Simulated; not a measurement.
# As₂H₃ (doublet): r2SCAN, PBE0 over a scan of the distance As1–As2, cc-pVDZ, part 2 of 3

Gaussian basis; cc-pVDZ, all electrons in the functionals.

### 11 r2SCAN, 6.488 Å

in.yaml reads:

```yaml
crystal:
  periodic: [false, false, false]
  atoms:
    - {symbol: As, position_ang: [0.446195, -0.097032, 2.544462]}
    - {symbol: As, position_ang: [0.270656, -0.280776, -3.938560]}
    - {symbol: H, position_ang: [-0.894278, 0.610661, 2.698067]}
    - {symbol: H, position_ang: [-0.177689, -1.476829, 2.697494]}
    - {symbol: H, position_ang: [0.355117, 1.243977, -4.001463]}
basis:
  gaussian: {orbitals: cc-pVDZ}
magnetization: {spin_polarized: true, initial_magnetization: 1}
hamiltonian: {xc: {name: r2SCAN}}
output: {forces: true}
```

On the command line:

```sh
dft run in.yaml --threads 1 --pin off --events-out ev --progress --plain --max-ram 2393MiB
```

What it wrote:

```text
Functional definition: r2SCAN
  name "r2SCAN"
  cite "Furness, Kaplan, Ning, Perdew & Sun, J. Phys. Chem. Lett. 11, 8208 (2020) doi:10.1021/acs.jpclett.0c02405"
  cite "Furness, Kaplan, Ning, Perdew & Sun, J. Phys. Chem. Lett. 11, 9248 (2020) doi:10.1021/acs.jpclett.0c03077"
  parent r2scan
  parameter k0 = 0.174
  parameter k1 = 0.065
  parameter a1 = 4.9479
  exchange = r2scan_x(k0 = k0, k1 = k1, a1 = a1)
  correlation = r2scan_c
789 factors; integrals over basis functions are off by at most 1.3e-3 eV
mean field evaluation 1: about -121717.5810 eV, gradient 1.6e1 eV
mean field evaluation 2: about -121581.7701 eV, gradient 6.7e1 eV
mean field evaluation 4: about -121717.1761 eV, gradient 1.7e1 eV
mean field evaluation 8: about -121726.3432 eV, gradient 1.6e-1 eV
mean field evaluation 16: about -121726.3412 eV, gradient 5.2e-4 eV
mean field evaluation 32: about -121726.6860 eV, gradient 1.2e0 eV
mean field evaluation 64: about -121726.3411 eV, gradient 1.2e-2 eV
mean field -121726.70068282 eV, -4473.3737407724 hartree, gradient 6.0e-6 eV, S^2 1.762623; 4 other end points of the search recorded, 0 dependent functions left out
the calculation of the forces begins
reference -121726.70069540 eV, -4473.3737412348 hartree; 35, 34 occupied and 34, 35 virtual orbitals, 789 factors
Total energy: -121726.70069540 eV, -4473.3737412348 hartree
Atom 0 at     0.446195    -0.097032     2.544462 Å, force     0.344024     0.138899    -0.056323 eV/Å
Atom 1 at     0.270656    -0.280776    -3.938560 Å, force    -0.007658    -0.133799     0.006960 eV/Å
Atom 2 at    -0.894278     0.610661     2.698067 Å, force    -0.169783    -0.047662     0.026127 eV/Å
Atom 3 at    -0.177689    -1.476829     2.697494 Å, force    -0.174292    -0.091175     0.028543 eV/Å
Atom 4 at     0.355117     1.243977    -4.001463 Å, force     0.007709     0.133738    -0.005308 eV/Å
Dipole moment:    -0.088866     0.039005     0.011918 e Å
```

It took 55 s on 1 thread of Arm Neoverse V1, shared host.

From the report: ⟨S²⟩ of the determinant 1.763 (pure doublet: 0.75). The determinant is far from a pure spin state, so its energy mixes those of several spin states (harmless only where they are near-degenerate, as at dissociation).

From 2.421 Å: +201.5 kJ/mol.

### 12 r2SCAN, 8.384 Å

in.yaml reads:

```yaml
crystal:
  periodic: [false, false, false]
  atoms:
    - {symbol: As, position_ang: [0.466714, -0.075554, 3.302280]}
    - {symbol: As, position_ang: [0.239877, -0.312993, -5.075287]}
    - {symbol: H, position_ang: [-0.873759, 0.632139, 3.455885]}
    - {symbol: H, position_ang: [-0.157170, -1.455351, 3.455312]}
    - {symbol: H, position_ang: [0.324338, 1.211760, -5.138190]}
basis:
  gaussian: {orbitals: cc-pVDZ}
magnetization: {spin_polarized: true, initial_magnetization: 1}
hamiltonian: {xc: {name: r2SCAN}}
```

Same command.

What it wrote, shortened:

```text
Functional definition: r2SCAN
  name "r2SCAN"
  cite "Furness, Kaplan, Ning, Perdew & Sun, J. Phys. Chem. Lett. 11, 8208 (2020) doi:10.1021/acs.jpclett.0c02405"
  cite "Furness, Kaplan, Ning, Perdew & Sun, J. Phys. Chem. Lett. 11, 9248 (2020) doi:10.1021/acs.jpclett.0c03077"
  parent r2scan
[...]
789 factors; integrals over basis functions are off by at most 1.3e-3 eV
[...]
mean field -121726.70009248 eV, -4473.3737190778 hartree, gradient 6.0e-6 eV, S^2 1.762799; 4 other end points of the search recorded, 0 dependent functions left out
reference -121726.70010645 eV, -4473.3737195912 hartree; 35, 34 occupied and 34, 35 virtual orbitals, 789 factors
Total energy: -121726.70010645 eV, -4473.3737195912 hartree
```

It took 54 s on 1 thread of Arm Neoverse V1, shared host.

From the report: ⟨S²⟩ of the determinant 1.763 (pure doublet: 0.75). The determinant is far from a pure spin state, so its energy mixes those of several spin states (harmless only where they are near-degenerate, as at dissociation).

From 2.421 Å: +201.6 kJ/mol.

### 13 PBE0, 1.913 Å

in.yaml reads:

```yaml
crystal:
  periodic: [false, false, false]
  atoms:
    - {symbol: As, position_ang: [0.038104, 0.021288, 0.947857]}
    - {symbol: As, position_ang: [-0.013654, -0.032889, -0.963675]}
    - {symbol: H, position_ang: [-1.302369, 0.728981, 1.101462]}
    - {symbol: H, position_ang: [-0.585780, -1.358509, 1.100889]}
    - {symbol: H, position_ang: [0.070807, 1.491864, -1.026578]}
basis:
  gaussian: {orbitals: cc-pVDZ}
magnetization: {spin_polarized: true, initial_magnetization: 1}
hamiltonian: {xc: {name: PBE0}}
output: {forces: true, orbitals: {seedname: orbitals}}
```

The command is unchanged.

What it wrote:

```text
Functional definition: PBE0
  name "PBE0"
  cite "Adamo & Barone, J. Chem. Phys. 110, 6158 (1999) doi:10.1063/1.478522"
  cite "Perdew, Burke & Ernzerhof, Phys. Rev. Lett. 77, 3865 (1996) doi:10.1103/PhysRevLett.77.3865"
  parent pbe
  parameter a = 0.25
  parameter kappa = 0.804
  parameter beta = 0.06672455060314922
  exchange = (1 - a)*pbe_x(kappa = kappa, mu = beta*pi^2/3) + a*exact_x
  correlation = pbe_c(beta = beta)
787 factors; integrals over basis functions are off by at most 1.1e-3 eV
mean field evaluation 1: about -121711.4331 eV, gradient 5.4e0 eV
mean field evaluation 2: about -121711.5984 eV, gradient 4.1e0 eV
mean field evaluation 4: about -121711.7032 eV, gradient 7.9e-1 eV
mean field evaluation 8: about -121711.7452 eV, gradient 3.5e-2 eV
mean field evaluation 16: about -121711.7452 eV, gradient 1.4e-4 eV
mean field -121711.74519314 eV, -4472.8241366640 hartree, gradient 5.1e-5 eV, S^2 0.755029; 0 other end points of the search recorded, 0 dependent functions left out
the calculation of the forces begins
reference -121711.74521162 eV, -4472.8241373432 hartree; 35, 34 occupied and 34, 35 virtual orbitals, 787 factors
Total energy: -121711.74521162 eV, -4472.8241373432 hartree
Atom 0 at     0.038104     0.021288     0.947857 Å, force    -0.117392     0.036994    14.357428 eV/Å
Atom 1 at    -0.013654    -0.032889    -0.963675 Å, force     0.127402    -0.181034   -15.133429 eV/Å
Atom 2 at    -1.302369     0.728981     1.101462 Å, force    -0.172826     0.228748     0.641868 eV/Å
Atom 3 at    -0.585780    -1.358509     1.100889 Å, force     0.099487    -0.192936     0.467801 eV/Å
Atom 4 at     0.070807     1.491864    -1.026578 Å, force     0.063329     0.108228    -0.333668 eV/Å
Dipole moment:    -0.106591     0.049757     0.150518 e Å
```

It took 6.5 s on 1 thread of Arm Neoverse V1, shared host.

From the report: ⟨S²⟩ of the determinant 0.755 (pure doublet: 0.75).

### 14 PBE0, 2.191 Å

in.yaml reads:

```yaml
crystal:
  periodic: [false, false, false]
  atoms:
    - {symbol: As, position_ang: [0.041840, 0.025199, 1.085835]}
    - {symbol: As, position_ang: [-0.017440, -0.036852, -1.103484]}
    - {symbol: H, position_ang: [-1.298633, 0.732892, 1.239440]}
    - {symbol: H, position_ang: [-0.582044, -1.354598, 1.238867]}
    - {symbol: H, position_ang: [0.067021, 1.487901, -1.166387]}
basis:
  gaussian: {orbitals: cc-pVDZ}
magnetization: {spin_polarized: true, initial_magnetization: 1}
hamiltonian: {xc: {name: PBE0}}
output: {forces: true, orbitals: {seedname: orbitals}}
```

The command is unchanged.

What it wrote:

```text
Functional definition: PBE0
  name "PBE0"
  cite "Adamo & Barone, J. Chem. Phys. 110, 6158 (1999) doi:10.1063/1.478522"
  cite "Perdew, Burke & Ernzerhof, Phys. Rev. Lett. 77, 3865 (1996) doi:10.1103/PhysRevLett.77.3865"
  parent pbe
  parameter a = 0.25
  parameter kappa = 0.804
  parameter beta = 0.06672455060314922
  exchange = (1 - a)*pbe_x(kappa = kappa, mu = beta*pi^2/3) + a*exact_x
  correlation = pbe_c(beta = beta)
788 factors; integrals over basis functions are off by at most 1.2e-3 eV
mean field evaluation 1: about -121713.9292 eV, gradient 4.4e0 eV
mean field evaluation 2: about -121714.0861 eV, gradient 2.2e0 eV
mean field evaluation 4: about -121714.1188 eV, gradient 7.8e-1 eV
mean field evaluation 8: about -121714.1574 eV, gradient 3.3e-2 eV
mean field evaluation 16: about -121714.1574 eV, gradient 1.4e-4 eV
mean field -121714.15739652 eV, -4472.9127835031 hartree, gradient 4.0e-5 eV, S^2 0.754226; 0 other end points of the search recorded, 0 dependent functions left out
the calculation of the forces begins
reference -121714.15741531 eV, -4472.9127841936 hartree; 35, 34 occupied and 34, 35 virtual orbitals, 788 factors
Total energy: -121714.15741531 eV, -4472.9127841936 hartree
Atom 0 at     0.041840     0.025199     1.085835 Å, force    -0.017177    -0.002400     3.474945 eV/Å
Atom 1 at    -0.017440    -0.036852    -1.103484 Å, force     0.050500    -0.088757    -3.725250 eV/Å
Atom 2 at    -1.298633     0.732892     1.239440 Å, force    -0.073409     0.103762     0.201840 eV/Å
Atom 3 at    -0.582044    -1.354598     1.238867 Å, force     0.024823    -0.103443     0.160087 eV/Å
Atom 4 at     0.067021     1.487901    -1.166387 Å, force     0.015264     0.090838    -0.111623 eV/Å
Dipole moment:    -0.104195     0.042109     0.090797 e Å
```

Wall time 6 s (1 thread of Arm Neoverse V1, shared host).

From the report: ⟨S²⟩ of the determinant 0.754 (pure doublet: 0.75).

### 15 PBE0, 2.421 Å

in.yaml reads:

```yaml
crystal:
  periodic: [false, false, false]
  atoms:
    - {symbol: As, position_ang: [0.044935, 0.028439, 1.200164]}
    - {symbol: As, position_ang: [-0.020577, -0.040135, -1.219332]}
    - {symbol: H, position_ang: [-1.295538, 0.736132, 1.353769]}
    - {symbol: H, position_ang: [-0.578949, -1.351358, 1.353196]}
    - {symbol: H, position_ang: [0.063884, 1.484618, -1.282235]}
basis:
  gaussian: {orbitals: cc-pVDZ}
magnetization: {spin_polarized: true, initial_magnetization: 1}
hamiltonian: {xc: {name: PBE0}}
output: {orbitals: {seedname: orbitals}}
```

Same command.

What it wrote, shortened:

```text
Functional definition: PBE0
  name "PBE0"
  cite "Adamo & Barone, J. Chem. Phys. 110, 6158 (1999) doi:10.1063/1.478522"
  cite "Perdew, Burke & Ernzerhof, Phys. Rev. Lett. 77, 3865 (1996) doi:10.1103/PhysRevLett.77.3865"
  parent pbe
[...]
788 factors; integrals over basis functions are off by at most 1.3e-3 eV
[...]
mean field -121714.54853957 eV, -4472.9271577451 hartree, gradient 3.6e-5 eV, S^2 0.754419; 0 other end points of the search recorded, 0 dependent functions left out
reference -121714.54855867 eV, -4472.9271584469 hartree; 35, 34 occupied and 34, 35 virtual orbitals, 788 factors
Total energy: -121714.54855867 eV, -4472.9271584469 hartree
```

Wall time 4.9 s (1 thread of Arm Neoverse V1, shared host).

From the report: ⟨S²⟩ of the determinant 0.754 (pure doublet: 0.75).

### 16 PBE0, 2.696 Å

in.yaml reads:

```yaml
crystal:
  periodic: [false, false, false]
  atoms:
    - {symbol: As, position_ang: [0.048626, 0.032302, 1.336477]}
    - {symbol: As, position_ang: [-0.024317, -0.044050, -1.357454]}
    - {symbol: H, position_ang: [-1.291847, 0.739995, 1.490082]}
    - {symbol: H, position_ang: [-0.575258, -1.347495, 1.489509]}
    - {symbol: H, position_ang: [0.060144, 1.480703, -1.420357]}
basis:
  gaussian: {orbitals: cc-pVDZ}
magnetization: {spin_polarized: true, initial_magnetization: 1}
hamiltonian: {xc: {name: PBE0}}
output: {forces: true, orbitals: {seedname: orbitals}}
```

Same command.

What it wrote:

```text
Functional definition: PBE0
  name "PBE0"
  cite "Adamo & Barone, J. Chem. Phys. 110, 6158 (1999) doi:10.1063/1.478522"
  cite "Perdew, Burke & Ernzerhof, Phys. Rev. Lett. 77, 3865 (1996) doi:10.1103/PhysRevLett.77.3865"
  parent pbe
  parameter a = 0.25
  parameter kappa = 0.804
  parameter beta = 0.06672455060314922
  exchange = (1 - a)*pbe_x(kappa = kappa, mu = beta*pi^2/3) + a*exact_x
  correlation = pbe_c(beta = beta)
788 factors; integrals over basis functions are off by at most 1.3e-3 eV
mean field evaluation 1: about -121714.0905 eV, gradient 4.5e0 eV
mean field evaluation 2: about -121714.2042 eV, gradient 2.7e0 eV
mean field evaluation 4: about -121714.2668 eV, gradient 2.9e-1 eV
mean field evaluation 8: about -121714.2962 eV, gradient 5.6e-2 eV
mean field evaluation 16: about -121714.2964 eV, gradient 4.0e-4 eV
mean field -121714.29635033 eV, -4472.9178899615 hartree, gradient 5.5e-5 eV, S^2 0.757340; 0 other end points of the search recorded, 0 dependent functions left out
the calculation of the forces begins
reference -121714.29636979 eV, -4472.9178906766 hartree; 35, 34 occupied and 34, 35 virtual orbitals, 788 factors
Total energy: -121714.29636979 eV, -4472.9178906766 hartree
Atom 0 at     0.048626     0.032302     1.336477 Å, force     0.259748     0.094696    -1.451457 eV/Å
Atom 1 at    -0.024317    -0.044050    -1.357454 Å, force    -0.040175    -0.135792     1.558677 eV/Å
Atom 2 at    -1.291847     0.739995     1.490082 Å, force    -0.133636     0.013589    -0.082912 eV/Å
Atom 3 at    -0.575258    -1.347495     1.489509 Å, force    -0.095813    -0.099136    -0.076547 eV/Å
Atom 4 at     0.060144     1.480703    -1.420357 Å, force     0.009876     0.126643     0.052240 eV/Å
Dipole moment:    -0.090129     0.035088     0.010628 e Å
```

Run time: 6 s. Hardware: 1 thread of Arm Neoverse V1, shared host.

From the report: ⟨S²⟩ of the determinant 0.757 (pure doublet: 0.75).

From 2.421 Å: +24.3 kJ/mol.

Orbitals, density, ELF and potential are computed afterwards from the orbital file.

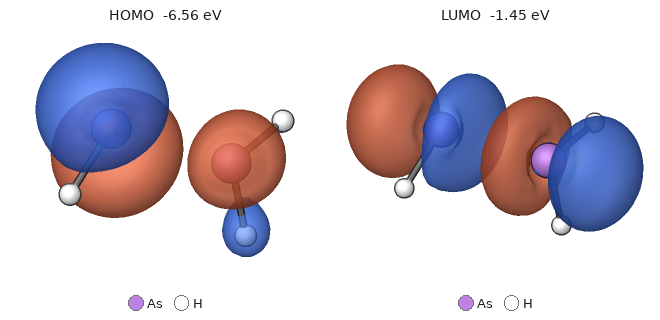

Frontier orbitals at PBE0/cc-pVDZ (alpha spin); each surface holds 70 % of the orbital's density, blue and red mark the sign.

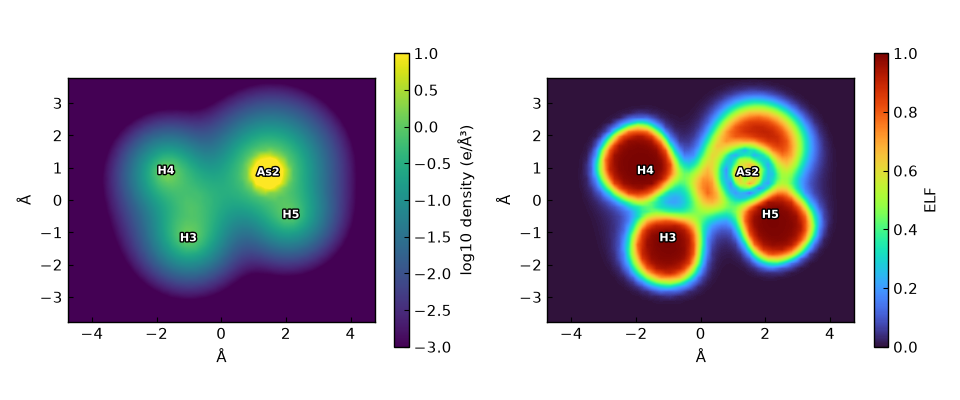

Density (left) and ELF (right) in a plane through or near 4 of the atoms.

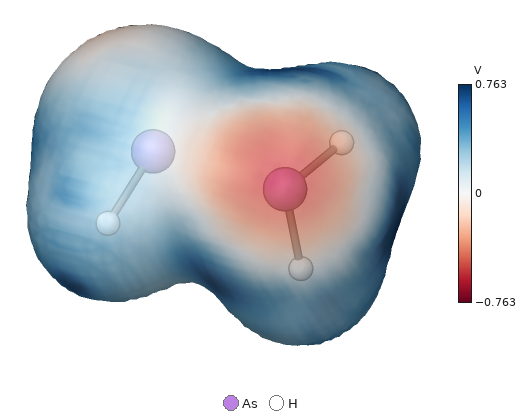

The potential that a unit positive charge feels on the 0.002 e/bohr³ surface, from -0.50 V near As1 to 0.76 V near H3.

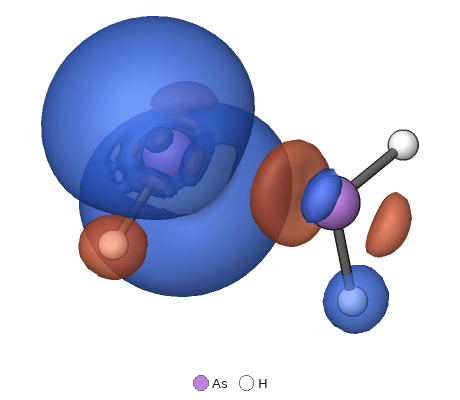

Spin density at ±0.01 e/Å³ (alpha excess blue, beta excess red).

### 17 PBE0, 2.966 Å

in.yaml reads:

```yaml
crystal:
  periodic: [false, false, false]
  atoms:
    - {symbol: As, position_ang: [0.052255, 0.036100, 1.470484]}
    - {symbol: As, position_ang: [-0.027993, -0.047898, -1.493240]}
    - {symbol: H, position_ang: [-1.288218, 0.743793, 1.624089]}
    - {symbol: H, position_ang: [-0.571629, -1.343697, 1.623516]}
    - {symbol: H, position_ang: [0.056468, 1.476855, -1.556143]}
basis:
  gaussian: {orbitals: cc-pVDZ}
magnetization: {spin_polarized: true, initial_magnetization: 1}
hamiltonian: {xc: {name: PBE0}}
output: {orbitals: {seedname: orbitals}}
```

Same command.

What it wrote, shortened:

```text
Functional definition: PBE0
  name "PBE0"
  cite "Adamo & Barone, J. Chem. Phys. 110, 6158 (1999) doi:10.1063/1.478522"
  cite "Perdew, Burke & Ernzerhof, Phys. Rev. Lett. 77, 3865 (1996) doi:10.1103/PhysRevLett.77.3865"
  parent pbe
[...]
788 factors; integrals over basis functions are off by at most 1.3e-3 eV
[...]
mean field -121713.78951316 eV, -4472.8992640390 hartree, gradient 3.3e-5 eV, S^2 0.775738; 2 other end points of the search recorded, 0 dependent functions left out
reference -121713.78953311 eV, -4472.8992647722 hartree; 35, 34 occupied and 34, 35 virtual orbitals, 788 factors
Total energy: -121713.78953311 eV, -4472.8992647722 hartree
```

Wall time 6.5 s (1 thread of Arm Neoverse V1, shared host).

From the report: ⟨S²⟩ of the determinant 0.776 (pure doublet: 0.75).

From 2.421 Å: +73.2 kJ/mol.

The fields below are evaluated on a grid from the run's orbitals.

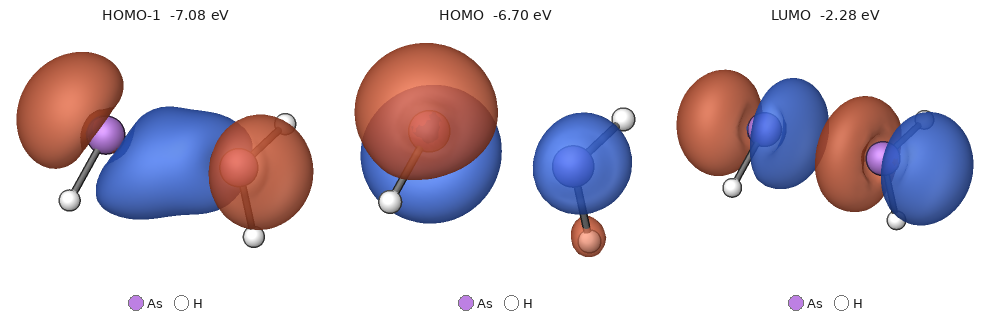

PBE0/cc-pVDZ orbitals (alpha spin) near the gap, drawn at the value that encloses 70 % of each; the two colours are the two signs.

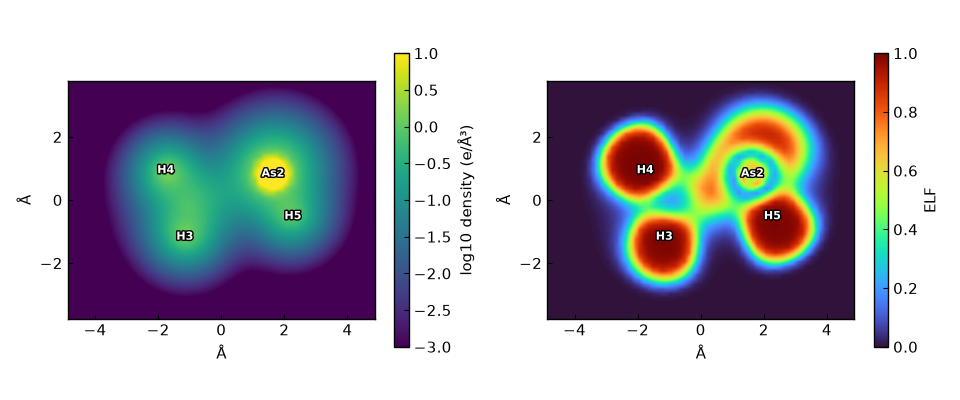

Density (left) and ELF (right) in a plane through or near 4 of the atoms.

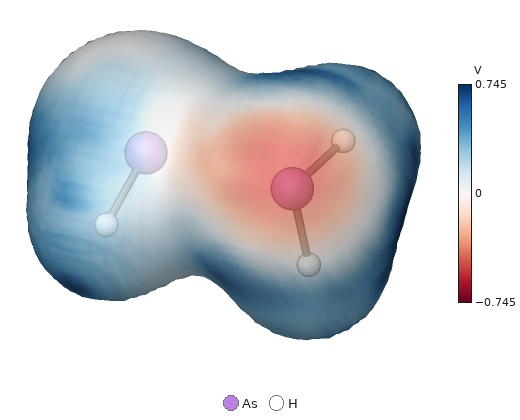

The potential that a unit positive charge feels on the 0.002 e/bohr³ surface, from -0.47 V near As1 to 0.74 V near H3.

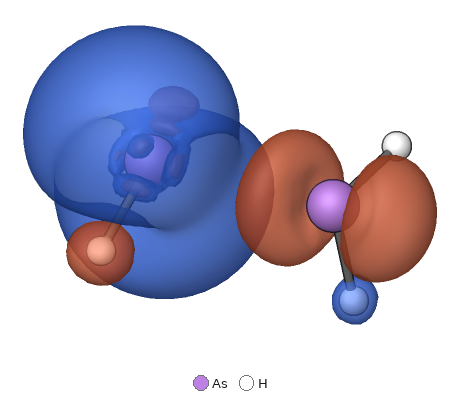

Spin density at ±0.01 e/Å³ (alpha excess blue, beta excess red).

### 18 PBE0, 3.394 Å

in.yaml reads:

```yaml
crystal:
  periodic: [false, false, false]
  atoms:
    - {symbol: As, position_ang: [0.058006, 0.042121, 1.682910]}
    - {symbol: As, position_ang: [-0.033821, -0.053999, -1.708486]}
    - {symbol: H, position_ang: [-1.282467, 0.749814, 1.836515]}
    - {symbol: H, position_ang: [-0.565878, -1.337676, 1.835942]}
    - {symbol: H, position_ang: [0.050640, 1.470754, -1.771389]}
basis:
  gaussian: {orbitals: cc-pVDZ}
magnetization: {spin_polarized: true, initial_magnetization: 1}
hamiltonian: {xc: {name: PBE0}}
output: {forces: true, orbitals: {seedname: orbitals}}
```

Launched as before.

What it wrote:

```text
Functional definition: PBE0
  name "PBE0"
  cite "Adamo & Barone, J. Chem. Phys. 110, 6158 (1999) doi:10.1063/1.478522"
  cite "Perdew, Burke & Ernzerhof, Phys. Rev. Lett. 77, 3865 (1996) doi:10.1103/PhysRevLett.77.3865"
  parent pbe
  parameter a = 0.25
  parameter kappa = 0.804
  parameter beta = 0.06672455060314922
  exchange = (1 - a)*pbe_x(kappa = kappa, mu = beta*pi^2/3) + a*exact_x
  correlation = pbe_c(beta = beta)
790 factors; integrals over basis functions are off by at most 1.3e-3 eV
mean field evaluation 1: about -121712.5953 eV, gradient 5.5e0 eV
mean field evaluation 2: about -121711.9676 eV, gradient 9.3e0 eV
mean field evaluation 4: about -121712.9082 eV, gradient 5.1e-1 eV
mean field evaluation 8: about -121712.9584 eV, gradient 3.9e-1 eV
mean field evaluation 16: about -121713.0443 eV, gradient 1.0e-2 eV
mean field -121713.04426376 eV, -4472.8718766288 hartree, gradient 1.1e-5 eV, S^2 1.161565; 2 other end points of the search recorded, 0 dependent functions left out
the calculation of the forces begins
reference -121713.04428506 eV, -4472.8718774114 hartree; 35, 34 occupied and 34, 35 virtual orbitals, 790 factors
Total energy: -121713.04428506 eV, -4472.8718774114 hartree
Atom 0 at     0.058006     0.042121     1.682910 Å, force     0.364151     0.143881    -1.122284 eV/Å
Atom 1 at    -0.033821    -0.053999    -1.708486 Å, force    -0.033835    -0.167624     1.197345 eV/Å
Atom 2 at    -1.282467     0.749814     1.836515 Å, force    -0.184321    -0.017683    -0.065925 eV/Å
Atom 3 at    -0.565878    -1.337676     1.835942 Å, force    -0.158514    -0.114549    -0.065605 eV/Å
Atom 4 at     0.050640     1.470754    -1.771389 Å, force     0.012519     0.155975     0.056469 eV/Å
Dipole moment:    -0.082929     0.034489    -0.003215 e Å
```

Wall time 8 s (1 thread of Arm Neoverse V1, shared host).

From the report: ⟨S²⟩ of the determinant 1.162 (pure doublet: 0.75).

From 2.421 Å: +145.1 kJ/mol.

### 19 PBE0, 3.956 Å

in.yaml reads:

```yaml
crystal:
  periodic: [false, false, false]
  atoms:
    - {symbol: As, position_ang: [0.065559, 0.050027, 1.961843]}
    - {symbol: As, position_ang: [-0.041474, -0.062009, -1.991121]}
    - {symbol: H, position_ang: [-1.274914, 0.757720, 2.115448]}
    - {symbol: H, position_ang: [-0.558325, -1.329770, 2.114875]}
    - {symbol: H, position_ang: [0.042987, 1.462744, -2.054024]}
basis:
  gaussian: {orbitals: cc-pVDZ}
magnetization: {spin_polarized: true, initial_magnetization: 1}
hamiltonian: {xc: {name: PBE0}}
output: {orbitals: {seedname: orbitals}}
```

Same command.

What it wrote, shortened:

```text
Functional definition: PBE0
  name "PBE0"
  cite "Adamo & Barone, J. Chem. Phys. 110, 6158 (1999) doi:10.1063/1.478522"
  cite "Perdew, Burke & Ernzerhof, Phys. Rev. Lett. 77, 3865 (1996) doi:10.1103/PhysRevLett.77.3865"
  parent pbe
[...]
791 factors; integrals over basis functions are off by at most 1.3e-3 eV
[...]
mean field -121712.63149748 eV, -4472.8567077477 hartree, gradient 8.4e-5 eV, S^2 1.599146; 4 other end points of the search recorded, 0 dependent functions left out
reference -121712.63152042 eV, -4472.8567085907 hartree; 35, 34 occupied and 34, 35 virtual orbitals, 791 factors
Total energy: -121712.63152042 eV, -4472.8567085907 hartree
```

Wall time 14 s (1 thread of Arm Neoverse V1, shared host).

From the report: ⟨S²⟩ of the determinant 1.599 (pure doublet: 0.75). The determinant is far from a pure spin state, so its energy mixes those of several spin states (harmless only where they are near-degenerate, as at dissociation).

From 2.421 Å: +185.0 kJ/mol.

(Continued in part 3 of 3.)
